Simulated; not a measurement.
# Optical response of HfS₂

HfS₂, trigonal, space group P3̄m1 (No. 164), with a = 3.640 Å and c = 6.056 Å. The run used LDA, for independent particles, on a mesh of 9 × 9 × 4 k-points, with Gaussian lines of 0.17 eV full width.

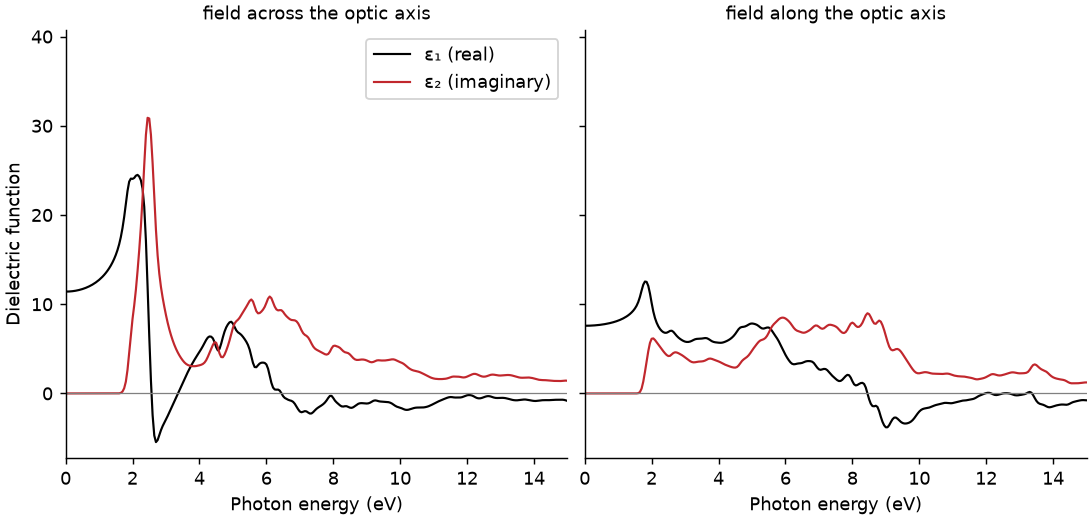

With the ions held still, the dielectric constant at zero frequency is 11.41 with the field across the optic axis; its root, 3.38, is the refractive index between the lattice vibrations and the gap. ε₂ is largest at 2.5 eV, where it reaches 30.9, with a further clear peak at 6.1 eV. ε₁ first turns negative at 2.6 eV. With the field along the optic axis, ε₁ starts from 7.59 (an index of 2.75). ε₂ is largest at 8.4 eV (8.99) and almost as large at 5.9 eV, with further clear peaks at 2.0 and 7.3 eV. ε₁ first turns negative at 8.5 eV. The smallest vertical gap on the mesh is 1.83 eV.

Weak waves in the curves can still stem from the k-mesh. The attraction between electron and hole is left out; it would move strength to lower energies. Local fields are left out too. The smallest gap of all, 1.07 eV on the mesh, is indirect; the weak absorption that sets in there needs phonons and is missing here. Two errors of the gap work against each other: LDA as a rule makes it too small, and leaving out spin–orbit coupling, which is sizeable for Hf, as a rule makes it too large.

Values given without a source come from calculations.

Cost of the run (SCF and optical response, LDA, HfS2, 3 atoms, k-mesh 7×7×4, cutoff 420 eV, dense mesh 9×9×4): 50 s of wall time on 4 threads of Intel Xeon Platinum 8488C (Sapphire Rapids), shared host.
